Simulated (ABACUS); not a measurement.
## Run report: Na, band-structure run

The run: band-structure run of Na (Im-3m, 1 atom in the cell). Method and program: Kohn-Sham DFT of a periodic cell, SOGGA, GBRV ultrasoft 1.5 PBE, no spin polarisation (ABACUS 3.10.1).

The structure derives from an entry of the Crystallography Open Database. It belongs to a series of runs on one base structure; here: bands on the converged density.

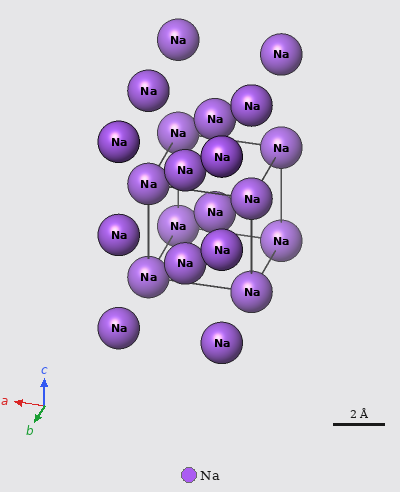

Figure 1. The structure as given in the input (spheres-only view of the cell 2 times as large as that of the calculation, set on its symmetry axes, repeated 1 × 2 × 2, seen at an oblique angle).

Input
```
INPUT_PARAMETERS
suffix              Na
calculation         nscf
basis_type          pw
pseudo_dir          ./
symmetry            -1
dft_functional      GGA_X_SOGGA+GGA_C_PBE
ecutwfc             40.0
pseudo_rcut         10
nspin               1
nbands              15
ks_solver           dav
smearing_method     fd
smearing_sigma      0.00367493
scf_thr             1e-08
scf_nmax            100
mixing_type         broyden
mixing_beta         0.7
ecutrho             320.0
init_chg            file
pw_diag_thr         1e-07
out_band            1
kpar                4
```

File STRU
```
ATOMIC_SPECIES
Na 22.9898 na_pbe_v1.5.uspp.F.UPF

LATTICE_CONSTANT
1.8897261246

LATTICE_VECTORS
-2.1410000000 2.1410000000 2.1410000000
2.1410000000 -2.1410000000 2.1410000000
2.1410000000 2.1410000000 -2.1410000000

ATOMIC_POSITIONS
Direct

Na
0.0
1
0.0000000000 0.0000000000 0.0000000000 1 1 1
```

File KPT
```
K_POINTS
8
Line
0.00000000 0.00000000 0.00000000 10 // G
0.50000000 -0.50000000 0.50000000 10 // H
0.00000000 0.00000000 0.50000000 10 // N
0.00000000 0.00000000 0.00000000 10 // G
0.25000000 0.25000000 0.25000000 10 // P
0.50000000 -0.50000000 0.50000000 1 // H
0.25000000 0.25000000 0.25000000 10 // P
0.00000000 0.00000000 0.50000000 1 // N
```

Hardware: 4 threads of Intel Xeon (Sapphire Rapids), 16 GiB of memory available, shared host.

Command:
```bash
OMP_NUM_THREADS=1 mpirun -np 4 abacus > log
```

What the program printed
```
ABACUS v3.10.1

               Atomic-orbital Based Ab-initio Computation at UStc

 ------------------------------------------------------------------------------------

 READING GENERAL INFORMATION
                           global_out_dir = OUT.Na/
                           global_in_card = INPUT
                               pseudo_dir = ./
                              orbital_dir =
                                    DSIZE = 4
                                    GSIZE = 1

 READING UNITCELL INFORMATION
                                    ntype = 1
                  lattice constant (Bohr) = 1.88973
              lattice constant (Angstrom) = 1

 READING ATOM TYPE 1
                               atom label = Na
                      L=0, number of zeta = 1
                      L=1, number of zeta = 1
                      L=2, number of zeta = 1
             number of atom for this type = 1

                        TOTAL ATOM NUMBER = 1
DIRECT COORDINATES
    atom                   x                   y                   z     mag                  vx                  vy                  vz
taud_Na1            0.0000000000        0.0000000000        0.0000000000  0.0000        0.0000000000        0.0000000000        0.0000000000

                          Volume (Bohr^3) = 264.915
                             Volume (A^3) = 39.2563

 Lattice vectors: (Cartesian coordinate: in unit of a_0)
               -2.141              +2.141              +2.141
               +2.141              -2.141              +2.141
               +2.141              +2.141              -2.141
 Reciprocal vectors: (Cartesian coordinate: in unit of 2 pi/a_0)
                   +0           +0.233536           +0.233536
            +0.233536                  +0           +0.233536
            +0.233536           +0.233536                  +0
 The esolver type has been set to : ksdft_pw

                PAO radial cut off (Bohr) = 10

 Read in pseudopotential file is na_pbe_v1.5.uspp.F.UPF
                     pseudopotential type = US
          exchange-correlation functional = PBE
                 nonlocal core correction = 0
                        valence electrons = 9
                                     lmax = 2
                           number of zeta = 3
                     number of projectors = 5
                           L of projector = 0
                           L of projector = 0
                           L of projector = 1
                           L of projector = 1
                           L of projector = 2
 XC functional updated to : GGA_X_SOGGA+GGA_C_PBE
          exchange-correlation functional = GGA_X_SOGGA+GGA_C_PBE
     initial pseudo atomic orbital number = 5

 SETUP THE ELECTRONS NUMBER
            electron number of element Na = 9
      total electron number of element Na = 9
            AUTOSET number of electrons:  = 9
                           occupied bands = 5
                                   NBANDS = 15
                                   NLOCAL = 9

%%%%%%%%%%%%%%%%%%%%%%%%%%%%%%%%%%%%%%%%%%%%%%%%%%%%%%%%%%%%%%%%%%%%%%%%%%%%%%%%%%%%%%%%%%%%%%%%%%%%%%%%%%
 Warning: the number of valence electrons in pseudopotential > 1 for Na: [Ne] 3s1
 Pseudopotentials with additional electrons can yield (more) accurate outcomes, but may be less efficient.
 If you're confident that your chosen pseudopotential is appropriate, you can safely ignore this warning.
%%%%%%%%%%%%%%%%%%%%%%%%%%%%%%%%%%%%%%%%%%%%%%%%%%%%%%%%%%%%%%%%%%%%%%%%%%%%%%%%%%%%%%%%%%%%%%%%%%%%%%%%%%

 SETUP THE PLANE WAVE BASIS
 energy cutoff for charge/potential (unit:Ry) = 160
            fft grid for charge/potential = [ 30, 30, 30 ]
                        fft grid division = [ 1, 1, 1 ]
        big fft grid for charge/potential = [ 40, 40, 40 ]
                                     nbxx = 64000
                                     nrxx = 27000

 SETUP PLANE WAVES FOR CHARGE/POTENTIAL
                    number of plane waves = 8949
                         number of sticks = 587

 PARALLEL PW FOR CHARGE/POTENTIAL
     PROC   COLUMNS(POT)             PW
        1            587           8949
 --------------- sum -------------------
        1            587           8949
                            number of |g| = 123
                                  max |g| = 14.3983
                                  min |g| = 0

 energy cutoff for dense charge/potential (unit:Ry) = 320
      fft grid for dense charge/potential = [ 40, 40, 40 ]
                                     nrxx = 64000

 SETUP PLANE WAVES FOR dense CHARGE/POTENTIAL
                    number of plane waves = 25651
                         number of sticks = 1175

 PARALLEL PW FOR dense CHARGE/POTENTIAL
     PROC   COLUMNS(POT)             PW
        1           1175          25651
 --------------- sum -------------------
        1           1175          25651
                            number of |g| = 245
                                  max |g| = 28.9056
                                  min |g| = 0

----------- Double Check Mixing Parameters Begin ------------
mixing_type: broyden
mixing_beta: 0.7
mixing_gg0: 1
mixing_gg0_min: 0.1
mixing_ndim: 8
----------- Double Check Mixing Parameters End ------------

 SETUP K-POINTS
                                    nspin = 1
                                   nkstot = 62
K-POINTS DIRECT COORDINATES
 KPOINTS    DIRECT_X    DIRECT_Y    DIRECT_Z  WEIGHT
       1  0.00000000  0.00000000  0.00000000  1.0000
       2  0.05000000 -0.05000000  0.05000000  1.0000
       3  0.10000000 -0.10000000  0.10000000  1.0000
       4  0.15000000 -0.15000000  0.15000000  1.0000
       5  0.20000000 -0.20000000  0.20000000  1.0000
       6  0.25000000 -0.25000000  0.25000000  1.0000
       7  0.30000000 -0.30000000  0.30000000  1.0000
       8  0.35000000 -0.35000000  0.35000000  1.0000
       9  0.40000000 -0.40000000  0.40000000  1.0000
      10  0.45000000 -0.45000000  0.45000000  1.0000
      11  0.50000000 -0.50000000  0.50000000  1.0000
      12  0.45000000 -0.45000000  0.50000000  1.0000
      13  0.40000000 -0.40000000  0.50000000  1.0000
      14  0.35000000 -0.35000000  0.50000000  1.0000
      15  0.30000000 -0.30000000  0.50000000  1.0000
      16  0.25000000 -0.25000000  0.50000000  1.0000
      17  0.20000000 -0.20000000  0.50000000  1.0000
      18  0.15000000 -0.15000000  0.50000000  1.0000
      19  0.10000000 -0.10000000  0.50000000  1.0000
      20  0.05000000 -0.05000000  0.50000000  1.0000
      21  0.00000000  0.00000000  0.50000000  1.0000
      22  0.00000000  0.00000000  0.45000000  1.0000
      23  0.00000000  0.00000000  0.40000000  1.0000
      24  0.00000000  0.00000000  0.35000000  1.0000
      25  0.00000000  0.00000000  0.30000000  1.0000
      26  0.00000000  0.00000000  0.25000000  1.0000
      27  0.00000000  0.00000000  0.20000000  1.0000
      28  0.00000000  0.00000000  0.15000000  1.0000
      29  0.00000000  0.00000000  0.10000000  1.0000
      30  0.00000000  0.00000000  0.05000000  1.0000
[... 32 further k points ...]

           k-point number in this process = 16
       minimum distributed K point number = 15

[... K-POINTS CARTESIAN COORDINATES: 16 rows ...]

[... K-POINTS DIRECT COORDINATES: 16 rows ...]

 SETUP PLANE WAVES FOR WAVE FUNCTIONS
     energy cutoff for wavefunc (unit:Ry) = 40
              fft grid for wave functions = [ 30, 30, 30 ]
                    number of plane waves = 1553
                         number of sticks = 181

 PARALLEL PW FOR WAVE FUNCTIONS
     PROC   COLUMNS(POT)             PW
        1            181           1553
 --------------- sum -------------------
        1            181           1553

 SETUP NONLOCAL PSEUDOPOTENTIALS IN PLANE WAVE BASIS
 Na non-local projectors:
 projector 1 L=0
 projector 2 L=0
 projector 3 L=1
 projector 4 L=1
 projector 5 L=2
      TOTAL NUMBER OF NONLOCAL PROJECTORS = 13

 Init Non-Local PseudoPotential table :
 Init Non-Local-Pseudopotential done.

                                     npwx = 1157

 Make real space PAO into reciprocal space.
       max mesh points in Pseudopotential = 709
     dq(describe PAO in reciprocal space) = 0.01
                                    max q = 763

 number of pseudo atomic orbitals for Na is 3
WARNING: norm of atomic wavefunction # 3 of atomic type Na is 0.99685, renormalized

 -------------------------------------------
 NONSELF-CONSISTENT
 -------------------------------------------
                                 init_chg = file
 try to read charge from file
 Read in the charge density: OUT.Na//Na-CHARGE-DENSITY.restart

 PW ALGORITHM --------------- ION=   1  ELEC=   1--------------------------------
 k(1/62) Iter steps (avg)=12 threshold=1e-07
 k(2/62) Iter steps (avg)=13 threshold=1e-07
 k(3/62) Iter steps (avg)=17 threshold=1e-07
 k(4/62) Iter steps (avg)=17 threshold=1e-07
 k(5/62) Iter steps (avg)=17 threshold=1e-07
 k(6/62) Iter steps (avg)=19 threshold=1e-07
 k(7/62) Iter steps (avg)=22 threshold=1e-07
 k(8/62) Iter steps (avg)=24 threshold=1e-07
 k(9/62) Iter steps (avg)=22 threshold=1e-07
 k(10/62) Iter steps (avg)=18 threshold=1e-07
 k(11/62) Iter steps (avg)=16 threshold=1e-07
 k(12/62) Iter steps (avg)=20 threshold=1e-07
 k(13/62) Iter steps (avg)=20 threshold=1e-07
 k(14/62) Iter steps (avg)=22 threshold=1e-07
 k(15/62) Iter steps (avg)=23 threshold=1e-07
 k(16/62) Iter steps (avg)=22 threshold=1e-07
[... levels at 16 k points of this process ...]

 Density error is 0.00000000000
                          Error Threshold = 1.00000000000e-07
----------------------------------------------------------
     Energy           Rydberg                 eV
----------------------------------------------------------
 E_KohnSham     -95.0299156291       -1292.9483330147
 E_KS(sigma->0) -95.0296703329       -1292.9449955883
 E_Harris       -95.0299156291       -1292.9483330147
 E_band         -17.8485982546       -242.8426375755
 E_one_elec     -89.7134821899       -1220.6145452043
 E_Hartree      45.0708894661        613.2209106675
 E_xc           -13.9576515703       -189.9035920542
 E_Ewald        -36.4291807426       -495.6444315709
 E_entropy(-TS) -0.0004905924        -0.0066748527
 E_descf        0.0000000000         0.0000000000
 E_exx          0.0000000000         0.0000000000
 E_Fermi        0.1636366631         2.2263910202
----------------------------------------------------------

 charge density convergence is achieved
 final etot is -1292.9483330 eV
 EFERMI = 2.2263910202 eV

 STATE ENERGY(eV) AND OCCUPATIONS    NSPIN == 1
 1/16 kpoint (Cartesian) = 0.0000 0.0000 0.0000 (1157 pws)
       1       -51.4198      0.0322581
       2       -23.3207      0.0322581
       3       -23.3207      0.0322581
       4       -23.3207      0.0322581
       5       -1.80131      0.0322581
       6        12.7202        0.00000
       7        12.7202        0.00000
       8        12.7202        0.00000
       9        13.6739        0.00000
      10        13.6739        0.00000
      11        14.2212        0.00000
      12        14.2212        0.00000
      13        14.2212        0.00000
      14        14.5509        0.00000
      15        14.5509        0.00000

 2/16 kpoint (Cartesian) = 0.0000 0.023354 0.0000 (1125 pws)
       1       -51.4198      0.0322581
       2       -23.3217      0.0322581
       3       -23.3212      0.0322581
       4       -23.3212      0.0322581
       5       -1.71674      0.0322581
       6        11.8884    3.84971e-86
       7        11.8884    3.84971e-86
       8        12.3699        0.00000
       9        12.8020        0.00000
      10        13.2231        0.00000
      11        14.4632        0.00000
      12        14.4632        0.00000
      13        14.8497        0.00000
      14        15.3690        0.00000
      15        15.3690        0.00000

 3/16 kpoint (Cartesian) = 0.0000 0.046707 0.0000 (1116 pws)
       1       -51.4195      0.0322581
       2       -23.3243      0.0322581
       3       -23.3227      0.0322581
       4       -23.3227      0.0322581
       5       -1.46382      0.0322581
       6        10.7055    7.24525e-76
       7        10.7055    7.24524e-76
       8        10.9890    2.49600e-78
       9        12.3910        0.00000
      10        13.0471        0.00000
      11        14.6793        0.00000
      12        14.6793        0.00000
      13        15.3138        0.00000
      14        17.0196        0.00000
      15        17.0196        0.00000

 4/16 kpoint (Cartesian) = 0.0000 0.070061 0.0000 (1124 pws)
       1       -51.4192      0.0322581
       2       -23.3281      0.0322581
       3       -23.3250      0.0322581
       4       -23.3250      0.0322581
       5       -1.04489      0.0322581
       6        9.61887    1.98772e-66
       7        9.61887    1.98772e-66
       8        9.76386    1.09395e-67
       9        11.4668    1.76722e-82
      10        13.4553        0.00000
      11        15.0183        0.00000
      12        15.0183        0.00000
      13        15.7934        0.00000
      14        18.9027        0.00000
      15        18.9027        0.00000

 5/16 kpoint (Cartesian) = 0.0000 0.093414 0.0000 (1128 pws)
       1       -51.4188      0.0322581
       2       -23.3322      0.0322581
       3       -23.3279      0.0322581
       4       -23.3279      0.0322581
       5      -0.463638      0.0322581
       6        8.67141    3.37198e-58
       7        8.67141    3.37198e-58
       8        8.70026    1.89387e-58
       9        10.5511    1.58809e-74
      10        14.0264        0.00000
      11        15.4907        0.00000
      12        15.4907        0.00000
      13        16.1350        0.00000
      14        19.4565        0.00000
      15        20.9553        0.00000

 6/16 kpoint (Cartesian) = 0.0000 0.11677 0.0000 (1136 pws)
       1       -51.4184      0.0322581
       2       -23.3360      0.0322581
       3       -23.3312      0.0322581
       4       -23.3312      0.0322581
       5       0.274969      0.0322581
       6        7.79955    1.26129e-50
       7        7.87093    3.02565e-51
       8        7.87093    3.02565e-51
       9        9.70060    3.87699e-67
      10        14.7594        0.00000
      11        15.5471        0.00000
      12        16.0977        0.00000
      13        16.0977        0.00000
      14        18.6254        0.00000
      15        23.1405        0.00000

[... levels at 10 further k points ...]

 --------------------------------------------
 !FINAL_ETOT_IS -1292.948333014668 eV
 --------------------------------------------

 Output bands in file: OUT.Na/BANDS_1.dat
```

Standard output
```
ABACUS v3.10.1

               Atomic-orbital Based Ab-initio Computation at UStc

 dft_functional readin is: GGA_X_SOGGA+GGA_C_PBE
 dft_functional in pseudopot file is: PBE
 Please make sure this is what you need

%%%%%%%%%%%%%%%%%%%%%%%%%%%%%%%%%%%%%%%%%%%%%%%%%%%%%%%%%%%%%%%%%%%%%%%%%%%%%%%%%%%%%%%%%%%%%%%%%%%%%%%%%
 Warning: the number of valence electrons in pseudopotential > 1 for Na: [Ne] 3s1
 Pseudopotentials with additional electrons can yield (more) accurate outcomes, but may be less efficient.
 If you're confident that your chosen pseudopotential is appropriate, you can safely ignore this warning.
%%%%%%%%%%%%%%%%%%%%%%%%%%%%%%%%%%%%%%%%%%%%%%%%%%%%%%%%%%%%%%%%%%%%%%%%%%%%%%%%%%%%%%%%%%%%%%%%%%%%%%%%%

 UNIFORM GRID DIM        : 30 * 30 * 30
 UNIFORM GRID DIM(BIG)   : 40 * 40 * 40
 UNIFORM GRID DIM(DENSE) : 40 * 40 * 40
func,idGGA_X_SOGGA 150
func,idGGA_C_PBE 130
 ---------------------------------------------------------
 ---------------------------------------------------------
 SPIN    KPOINTS         PROCESSORS  THREADS
 1       62              4           4
 ---------------------------------------------------------
 Use plane wave basis
 ---------------------------------------------------------
 ELEMENT NATOM       XC
 Na      1
 ---------------------------------------------------------
 Initial plane wave basis and FFT box
 ---------------------------------------------------------
 -------------------------------------------
 NONSELF-CONSISTENT :
 -------------------------------------------
 START CHARGE      : file
 ITER       ETOT/eV          EDIFF/eV         DRHO     TIME/s
 DA1     -1.29294833e+03   0.00000000e+00   0.0000e+00   1.78
```

Key numbers

```json
{"quantity": "outcome", "value": "converged"}
{"quantity": "space group (tolerance 0.01 Å)", "value": "Im-3m (229)"}
{"quantity": "electrons treated", "value": "9"}
{"quantity": "Fermi energy of the self-consistent step", "value": "1.305 eV"}
{"quantity": "wall time", "value": "2.5 s (CPU time 9.8 s)"}
{"quantity": "peak memory", "value": "0.44 GiB"}
```
